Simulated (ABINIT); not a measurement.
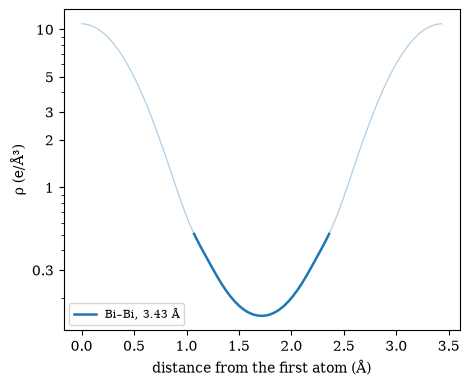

Bi. Valence charge density (pseudo) along straight lines between neighbouring atoms. Thin, pale parts lie inside the atomic spheres.

Space group Im-3m; a structure from a database of computed crystals, not necessarily the ambient phase.

Level of theory: ABINIT 10.8.3, ABINIT Kohn-Sham DFT of a periodic cell, PBE, JTH PAW PBE v2.0.

The density is the valence pseudo-density of a PAW calculation; it isn't the true density close to the nuclei.

Input

```
pp_dirpath "./"
pseudos "Bi.GGA_PBE-JTH.xml"

acell 3*1.0 Angstrom
rprim
    -1.9814305318     1.9814305318     1.9814305318
     1.9814305318    -1.9814305318     1.9814305318
     1.9814305318     1.9814305318    -1.9814305318
ntypat 1
znucl 83
natom 1
typat 1
xred
     0.0000000000     0.0000000000     0.0000000000

ecut 15.0
pawecutdg 30.0

kptopt 1
ngkpt 12 12 12
nshiftk 1
shiftk 0.0 0.0 0.0

ixc 11

nband 12
occopt 3
tsmear 0.05 eV

nstep 100
tolvrs 1.0e-9

iomode 3
prtwf 0
prteig 0
prtebands 0
enunit 2
prtden 1
prtvha 1
prtvclmb 1
prtpot 1
```

Command:

```sh
abinit run.abi > log 2>&1
```

Below, planes, directions and counts refer to the conventional cell (a = 3.96 Å, b = 3.96 Å, c = 3.96 Å, α = 90.00°, β = 90.00°, γ = 90.00°).

> What can be read from the curves?

Bi–Bi (3.43 Å): ρ is about 0.15 e/Å³ halfway.

The PBE single point behind this needed 12 s of wall time on one thread of Arm Neoverse V2. The host was shared with other jobs, which can slow a run.
